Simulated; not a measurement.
# Magnetic transition of Co[N(CN)₂]₂ from computed couplings

Co[N(CN)₂]₂, orthorhombic, space group Pnnm (No. 58); a = 5.975 Å, b = 7.043 Å and c = 7.404 Å. Exchange couplings were calculated with the PBEsol+U functional (a plane-wave cutoff of 420 eV and 6 × 6 × 4 k-points), with U = 3.5 eV on Co d, in the ferromagnetic state. A classical Heisenberg model with these couplings (pairs out to 9.2 Å, 576 spins in a periodic cell) was then sampled by Monte Carlo. The order parameter is 1 when all spins follow the pattern of the state that the couplings come from.

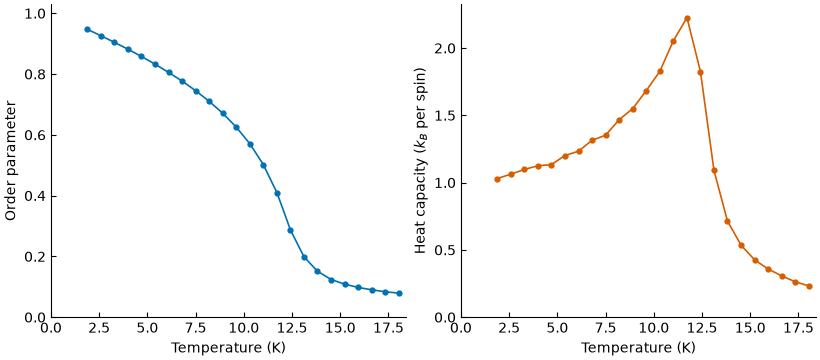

## Read from the plot

1. At what temperature does the order melt in this model?
2. Mean-field theory with the same couplings gives 16 K. How far is that from the simulation, and why?

## Answers

1. The heat capacity is highest at 12 K, and the order parameter falls through one half at 11 K.
2. It lies 34 % above the peak. Mean-field theory leaves out fluctuations; the small cell also moves the peak down by a few per cent.

The heat capacity tends to about 1 k_B per spin at low temperature, as it must for classical spins; real, quantum spins freeze out and it goes to zero. Whether the real crystal orders in this way isn't compared here.

Run time: 11 min on 16 threads of Arm Neoverse V1, shared host (SCF, exchange couplings and bands, from a saved state, PBEsol+U, spin-polarised, CoC4N6, 22 atoms, k-mesh 6×6×4, cutoff 420 eV). The earlier runs whose files it reads are not counted.
